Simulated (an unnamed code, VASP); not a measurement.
# PIr2: VASP beside the unnamed code

Wanted: the spread between two codes on one cell, functional and k mesh.

Calculated with the unnamed code; plane waves, with VASP 6.6.1 beside it; relaxation of cell and atoms at r2SCAN with rVV10.

The database entry behind the starting cell differs from later determinations by our own check (0.1 to 0.3 % short, probably kX units), so it need not match the best structure at ambient conditions.

## (1) Starting point

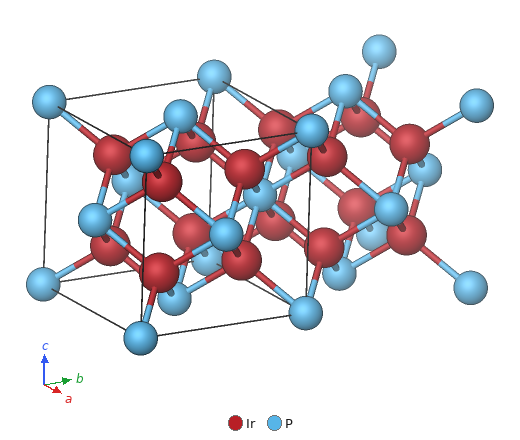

Start, viewed slightly off an axis; iridium red, phosphorus blue. 1×2×1 cells are drawn. This picture shows the conventional cell, with its axes. Some periodic images of atoms are drawn too.

Structure file:

```xyz
3
Lattice="0.0000 2.7675 2.7675 2.7675 0.0000 2.7675 2.7675 2.7675 0.0000" Properties=species:S:1:pos:R:3 pbc="T T T"
Ir    4.1513    4.1513    4.1513
Ir    1.3838    1.3838    1.3838
P     0.0000    0.0000    0.0000
```

## (2) VASP: relaxation of cell and atoms, r2SCAN with rVV10

The relaxed volume is the usual yardstick between codes: its relative difference is about their pressure difference at one cell divided by the bulk modulus.

Lines of VASP's logs that name or quote its potential files are left out.

Input file INCAR:

```
SYSTEM = PIr2
PREC = Accurate
ENCUT = 450
EDIFF = 1E-06
NELM = 100
ISMEAR = 1
SIGMA = 0.1
LREAL = .FALSE.
ALGO = Normal
METAGGA = R2SCAN
LUSE_VDW = .TRUE.
IVDW_NL = 2
BPARAM = 11.95
CPARAM = 0.0093
LASPH = .TRUE.
NBANDS = 17
LORBIT = 11
LWAVE = .FALSE.
LCHARG = .FALSE.
KPAR = 2
IBRION = 2
NSW = 50
ISIF = 3
EDIFFG = -0.01
```

Input file POSCAR:

```
PIr2
1.0
    0.0000000000      2.7675000000      2.7675000000
    2.7675000000      0.0000000000      2.7675000000
    2.7675000000      2.7675000000      0.0000000000
Ir P
2 1
Direct
    0.7500000000      0.7500000000      0.7500000000
    0.2500000000      0.2500000000      0.2500000000
    0.0000000000      0.0000000000      0.0000000000
```

Input file KPOINTS:

```
Automatic mesh
0
Gamma
8 8 8
0 0 0
```

The projector-augmented-wave data sets are Ir and P (PBE family, release 64).

Command:

```
$ mpirun -np 2 vasp_std
```

Numbers of over 12 decimals in the logs are rounded to 6 here.

The program printed:

```text
[banner, memory and clock lines left out]
running    2 mpi-ranks, on    1 nodes
 distrk:  each k-point on    1 cores,    2 groups
 distr:  one band on    1 cores,    1 groups

 POSCAR found type information on POSCAR IrP
 POSCAR found :  2 types and       3 ions
|                                                                             |
|               ----> ADVICE to this user running VASP <----                  |
|                                                                             |
|     You have switched on vdW-DFT.                                           |
|     This routine was written and supplied by Jiri Klimes. We recommend      |
|     that you carefully read and cite the following publications:            |
|       J. Klimes, D.R. Bowler, A. Michelides                                 |
|          J. Phys.: Cond Matt. 22 022201 (2010)                              |
|       J. Klimes, D.R. Bowler, A. Michelides                                 |
|          Phys. Rev. B. 83, 195131 (2011)                                    |
|     and references therein.                                                 |
|                                                                             |

|                                                                             |
|               ----> ADVICE to this user running VASP <----                  |
|                                                                             |
|     You enforced a specific xc type in the INCAR file but a different       |
|     [... a line on the potential file left out ...]
|     I HOPE YOU KNOW WHAT YOU ARE DOING!                                     |
|                                                                             |

 LDA part: xc-table for (None), standard interpolation
 POSCAR, INCAR and KPOINTS ok, starting setup
 FFT: planning ... GRIDC
 FFT: planning ... GRID_SOFT
 FFT: planning ... GRID
 WAVECAR not read
 entering main loop
       N       E                     dE             d eps       ncg     rms          rms(c)
Total rVV10 correction in eV:      0.3710798    30.3482851
Total rVV10 correction in eV:      0.3710798    30.3482851
DAV:   1     0.800200471521E+02    0.80020E+02   -0.97232E+03   986   0.115E+03
DAV:   2    -0.111137426725E+03   -0.19116E+03   -0.18170E+03   988   0.338E+02
DAV:   3    -0.120149115110E+03   -0.90117E+01   -0.88379E+01  1299   0.785E+01
DAV:   4    -0.120318441564E+03   -0.16933E+00   -0.16898E+00  1192   0.109E+01
DAV:   5    -0.120321914714E+03   -0.34731E-02   -0.34725E-02  1379   0.145E+00    0.259E+01
Total rVV10 correction in eV:      0.3488859    30.3482852
Total rVV10 correction in eV:      0.3488859    30.3482852
DAV:   6    -0.114834088385E+03    0.54878E+01   -0.48572E+00  1294   0.254E+01    0.987E+00
Total rVV10 correction in eV:      0.3486923    30.3482852
Total rVV10 correction in eV:      0.3486923    30.3482852
DAV:   7    -0.114789834666E+03    0.44254E-01   -0.20671E-01  1254   0.493E+00    0.572E+00
Total rVV10 correction in eV:      0.3461008    30.3482852
Total rVV10 correction in eV:      0.3461008    30.3482852
DAV:   8    -0.114774760469E+03    0.15074E-01   -0.24158E-02  1063   0.128E+00    0.553E-01
Total rVV10 correction in eV:      0.3457985    30.3482852
Total rVV10 correction in eV:      0.3457985    30.3482852
DAV:   9    -0.114773790215E+03    0.97025E-03   -0.36605E-03  1417   0.727E-01    0.310E-01
Total rVV10 correction in eV:      0.3456386    30.3482852
Total rVV10 correction in eV:      0.3456386    30.3482852
DAV:  10    -0.114773921914E+03   -0.13170E-03   -0.44974E-04  1232   0.216E-01    0.997E-02
Total rVV10 correction in eV:      0.3456710    30.3482852
Total rVV10 correction in eV:      0.3456710    30.3482852
DAV:  11    -0.114773915473E+03    0.64416E-05   -0.10754E-05  1319   0.308E-02    0.117E-02
Total rVV10 correction in eV:      0.3456930    30.3482852
Total rVV10 correction in eV:      0.3456930    30.3482852
DAV:  12    -0.114773912252E+03    0.32204E-05   -0.26400E-06   971   0.163E-02    0.366E-03
Total rVV10 correction in eV:      0.3456886    30.3482852
Total rVV10 correction in eV:      0.3456886    30.3482852
DAV:  13    -0.114773912294E+03   -0.41532E-07   -0.64291E-07   611   0.117E-02
Total rVV10 correction in eV:      0.3456880    30.3482852
Total rVV10 correction in eV:      0.3456880    30.3482852
Total rVV10 correction in eV:      0.3456885    30.3482852
Total rVV10 correction in eV:      0.3456885    30.3482852
   1 F= -.11477391E+03 E0= -.11477447E+03  d E =-.114774E+03
 curvature:   0.00 expect dE= 0.000E+00 dE for cont linesearch  0.000E+00
 trial: gam= 0.00000 g(F)=  0.508E-47 g(S)=  0.203E-01 ort = 0.000E+00 (trialstep = 0.100E+01)
 search vector abs. value=  0.203E-01
 bond charge predicted
       N       E                     dE             d eps       ncg     rms          rms(c)
Total rVV10 correction in eV:      0.3469502    30.3482852
Total rVV10 correction in eV:      0.3469502    30.3482852
DAV:   1    -0.114863005178E+03   -0.89093E-01   -0.36513E+00  1009   0.243E+01    0.300E+00
Total rVV10 correction in eV:      0.3545309    30.3482855
Total rVV10 correction in eV:      0.3545309    30.3482855
DAV:   2    -0.114760201293E+03    0.10280E+00   -0.32880E-01  1163   0.685E+00    0.968E-01
Total rVV10 correction in eV:      0.3560978    30.3482855
Total rVV10 correction in eV:      0.3560978    30.3482855
DAV:   3    -0.114755882769E+03    0.43185E-02   -0.12981E-02  1070   0.907E-01    0.558E-01
Total rVV10 correction in eV:      0.3571313    30.3482855
Total rVV10 correction in eV:      0.3571313    30.3482855
DAV:   4    -0.114754505832E+03    0.13769E-02   -0.53306E-03  1034   0.428E-01    0.178E-01
Total rVV10 correction in eV:      0.3569192    30.3482855
Total rVV10 correction in eV:      0.3569192    30.3482855
DAV:   5    -0.114754459894E+03    0.45939E-04   -0.60211E-04  1220   0.220E-01    0.107E-01
Total rVV10 correction in eV:      0.3569200    30.3482855
Total rVV10 correction in eV:      0.3569200    30.3482855
DAV:   6    -0.114754460964E+03   -0.10699E-05   -0.10443E-04  1248   0.993E-02    0.474E-02
Total rVV10 correction in eV:      0.3568865    30.3482855
Total rVV10 correction in eV:      0.3568865    30.3482855
DAV:   7    -0.114754459677E+03    0.12867E-05   -0.13976E-05  1253   0.334E-02    0.736E-03
Total rVV10 correction in eV:      0.3568896    30.3482855
Total rVV10 correction in eV:      0.3568896    30.3482855
DAV:   8    -0.114754460578E+03   -0.90077E-06   -0.18218E-06   823   0.113E-02
Total rVV10 correction in eV:      0.3568895    30.3482855
Total rVV10 correction in eV:      0.3568895    30.3482855
Total rVV10 correction in eV:      0.3568910    30.3482855
Total rVV10 correction in eV:      0.3568910    30.3482855
   2 F= -.11475446E+03 E0= -.11475502E+03  d E =0.194517E-01
 trial-energy change:    0.019452  1 .order    0.018820   -0.020342    0.057983
 step:   0.2506(harm=  0.2597)  dis= 0.00000  next Energy=  -114.776452 (dE=-0.254E-02)
 bond charge predicted
       N       E                     dE             d eps       ncg     rms          rms(c)
Total rVV10 correction in eV:      0.3559509    30.3482855
Total rVV10 correction in eV:      0.3559509    30.3482855
DAV:   1    -0.114836095780E+03   -0.81636E-01   -0.20535E+00  1008   0.183E+01    0.253E+00
Total rVV10 correction in eV:      0.3503069    30.3482853
Total rVV10 correction in eV:      0.3503069    30.3482853
DAV:   2    -0.114779813320E+03    0.56282E-01   -0.16728E-01  1122   0.490E+00    0.617E-01
Total rVV10 correction in eV:      0.3489843    30.3482853
Total rVV10 correction in eV:      0.3489843    30.3482853
DAV:   3    -0.114777098010E+03    0.27153E-02   -0.82081E-03  1203   0.767E-01    0.314E-01
Total rVV10 correction in eV:      0.3483679    30.3482853
Total rVV10 correction in eV:      0.3483679    30.3482853
DAV:   4    -0.114776389482E+03    0.70853E-03   -0.23850E-03  1018   0.279E-01    0.121E-01
Total rVV10 correction in eV:      0.3484634    30.3482853
Total rVV10 correction in eV:      0.3484634    30.3482853
DAV:   5    -0.114776392065E+03   -0.25827E-05   -0.28810E-04  1242   0.176E-01    0.731E-02
Total rVV10 correction in eV:      0.3484838    30.3482853
Total rVV10 correction in eV:      0.3484838    30.3482853
DAV:   6    -0.114776394905E+03   -0.28402E-05   -0.31491E-05  1239   0.542E-02    0.359E-02
Total rVV10 correction in eV:      0.3484900    30.3482853
Total rVV10 correction in eV:      0.3484900    30.3482853
DAV:   7    -0.114776400513E+03   -0.56080E-05   -0.12576E-05  1120   0.208E-02    0.104E-02
Total rVV10 correction in eV:      0.3484918    30.3482853
Total rVV10 correction in eV:      0.3484918    30.3482853
DAV:   8    -0.114776399923E+03    0.59024E-06   -0.42615E-07   595   0.637E-03
Total rVV10 correction in eV:      0.3484904    30.3482853
Total rVV10 correction in eV:      0.3484904    30.3482853
Total rVV10 correction in eV:      0.3484894    30.3482853
Total rVV10 correction in eV:      0.3484894    30.3482853
   3 F= -.11477640E+03 E0= -.11477696E+03  d E =-.248763E-02
 curvature:  -0.13 expect dE=-0.115E-07 dE for cont linesearch -0.115E-07
 trial: gam=-0.00208 g(F)=  0.398E-46 g(S)=  0.887E-07 ort = 0.425E-04 (trialstep = 0.850E+00)
 search vector abs. value=  0.100E-09
 reached required accuracy - stopping structural energy minimisation
```

From OUTCAR (step 2):

```text
ion  position               nearest neighbor table
   1  0.750  0.750  0.750-   3 2.40   3 2.40   3 2.40   3 2.40   2 2.77   2 2.77   2 2.77   2 2.77
                             2 2.77   2 2.77
   2  0.250  0.250  0.250-   3 2.40   3 2.40   3 2.40   3 2.40   1 2.77   1 2.77   1 2.77   1 2.77
                             1 2.77   1 2.77
   3  0.000  0.000  0.000-   1 2.40   1 2.40   1 2.40   1 2.40   2 2.40   2 2.40   2 2.40   2 2.40

  LATTYP: Found a face centered cubic cell.
 ALAT       =     5.5350000000

 Subroutine GETGRP returns: Found 48 space group operations
 (whereof 48 operations were pure point group operations)

The static configuration has the point symmetry O_h .

 Found     29 irreducible k-points:

   k-points           NKPTS =     29   k-points in BZ     NKDIM =     29   number of bands    NBANDS=     17

   dimension x,y,z NGX =    28 NGY =   28 NGZ =   28
   dimension x,y,z NGXF=    56 NGYF=   56 NGZF=   56

   ENCUT  =  450.0 eV  33.07 Ry    5.75 a.u.   6.77  6.77  6.77*2*pi/ulx,y,z

   NELECT =      23.0000    total number of electrons

 k-points in reciprocal lattice and weights: Automatic mesh
   0.00000000  0.00000000  0.00000000       0.002
   0.12500000  0.00000000  0.00000000       0.016
   0.25000000  0.00000000  0.00000000       0.016
   0.37500000  0.00000000  0.00000000       0.016
   0.50000000  0.00000000  0.00000000       0.008
   0.12500000  0.12500000  0.00000000       0.012
   0.25000000  0.12500000  0.00000000       0.047
   0.37500000  0.12500000  0.00000000       0.047
   0.50000000  0.12500000  0.00000000       0.047
[...]
-0.37500000  0.50000000  0.12500000       0.023
  -0.25000000  0.50000000  0.25000000       0.012

 average (electrostatic) potential at core
       1 -53.6613       2 -53.6613       3 -83.2502

 E-fermi :   9.6313

 k-point     1 :       0.0000    0.0000    0.0000
  band No.  band energies     occupation
    ...
      5       3.5963      2.00000
      6       3.5963      2.00000
      7       9.0491      2.00000
      8       9.0491      2.00000
      9       9.0491      2.00000
     10      10.4880     -0.00000
     11      11.4142     -0.00000
     12      11.4142     -0.00000
     13      14.3214      0.00000
     14      14.3214      0.00000
    ...

 k-point     2 :       0.1250    0.0000    0.0000
  band No.  band energies     occupation
    ...
      5       3.7776      2.00000
      6       3.7776      2.00000
      7       8.6341      2.00000
      8       8.7782      2.00000
      9       8.7782      2.00000
     10      10.6366     -0.00000
     11      10.6366     -0.00000
     12      10.9726     -0.00000
     13      12.7842      0.00000
     14      14.1707      0.00000
    ...

 k-point     3 :       0.2500    0.0000    0.0000
  band No.  band energies     occupation
    ...
      7       7.7244      2.00000
      8       8.0379      2.00000
      9       8.0379      2.00000
     10       9.2623      2.00000
     11       9.2623      2.00000
     12      10.1501     -0.00000
     13      12.2323      0.00000
     14      14.1714      0.00000
     15      14.1714      0.00000
     16      15.9830      0.00000
    ...

  Total        0.0013556      0.0013556      0.0013556     -0.0000000      0.0000000      0.0000000
  in kB        0.0508331      0.0508331      0.0508331     -0.0000000      0.0000000      0.0000000
  external PRESSURE =       0.0508331 kB  Pullay stress =       0.0000000 kB

  energy-cutoff  :      450.00
  volume of cell :       42.73
      direct lattice vectors                 reciprocal lattice vectors
     0.000000000  2.774742963  2.774742963    -0.180196871  0.180196871  0.180196871
     2.774742963  0.000000000  2.774742963     0.180196871 -0.180196871  0.180196871
     2.774742963  2.774742963  0.000000000     0.180196871  0.180196871 -0.180196871

 POSITION                                       TOTAL-FORCE (eV/Angst)
 -----------------------------------------------------------------------------------
      4.16211      4.16211      4.16211        -0.000000     -0.000000     -0.000000
      1.38737      1.38737      1.38737         0.000000      0.000000      0.000000
      0.00000      0.00000      0.00000        -0.000000     -0.000000     -0.000000
 -----------------------------------------------------------------------------------
    total drift:                                0.000000      0.000000     -0.000000

  FREE ENERGIE OF THE ION-ELECTRON SYSTEM (eV)
  ---------------------------------------------------
  free  energy   TOTEN  =      -114.7763999229 eV

  energy  without entropy=     -114.7780920757  energy(sigma->0) =     -114.77696397

 reached required accuracy - stopping structural energy minimisation

 total charge
# of ion       s       p       d       tot
------------------------------------------
    1        0.631   0.704   7.259   8.593
    2        0.631   0.704   7.259   8.593
    3        0.942   1.395   0.000   2.337
--------------------------------------------------
tot          2.204   2.802  14.517  19.523

[... 3 further parts left out ...]
```

CONTCAR:

```
PIr2
   1.00000000000000
     0.0000000000000000    2.7747429629478546    2.7747429629478546
     2.7747429629478546    0.0000000000000000    2.7747429629478546
     2.7747429629478546    2.7747429629478546    0.0000000000000000
  Ir              P
     2     1
Direct
     0.7500000000000000    0.7500000000000000    0.7500000000000000
     0.2500000000000000    0.2500000000000000    0.2500000000000000
     0.0000000000000000    0.0000000000000000    0.0000000000000000
```

[end of part 1 of 2]

[Lines on the potential files, build, host, timing and source positions are cut from VASP's logs without a mark.]

[Logs are printed without paths, hosts, clocks, repeated set-up lines and the standing remarks that a program may print on its own settings, such as how far it seeks lower states.]

[Hosts, paths, dates, database ids (printed as entryN), source tags and the programs' standing remarks are cut or masked in the printed files.]
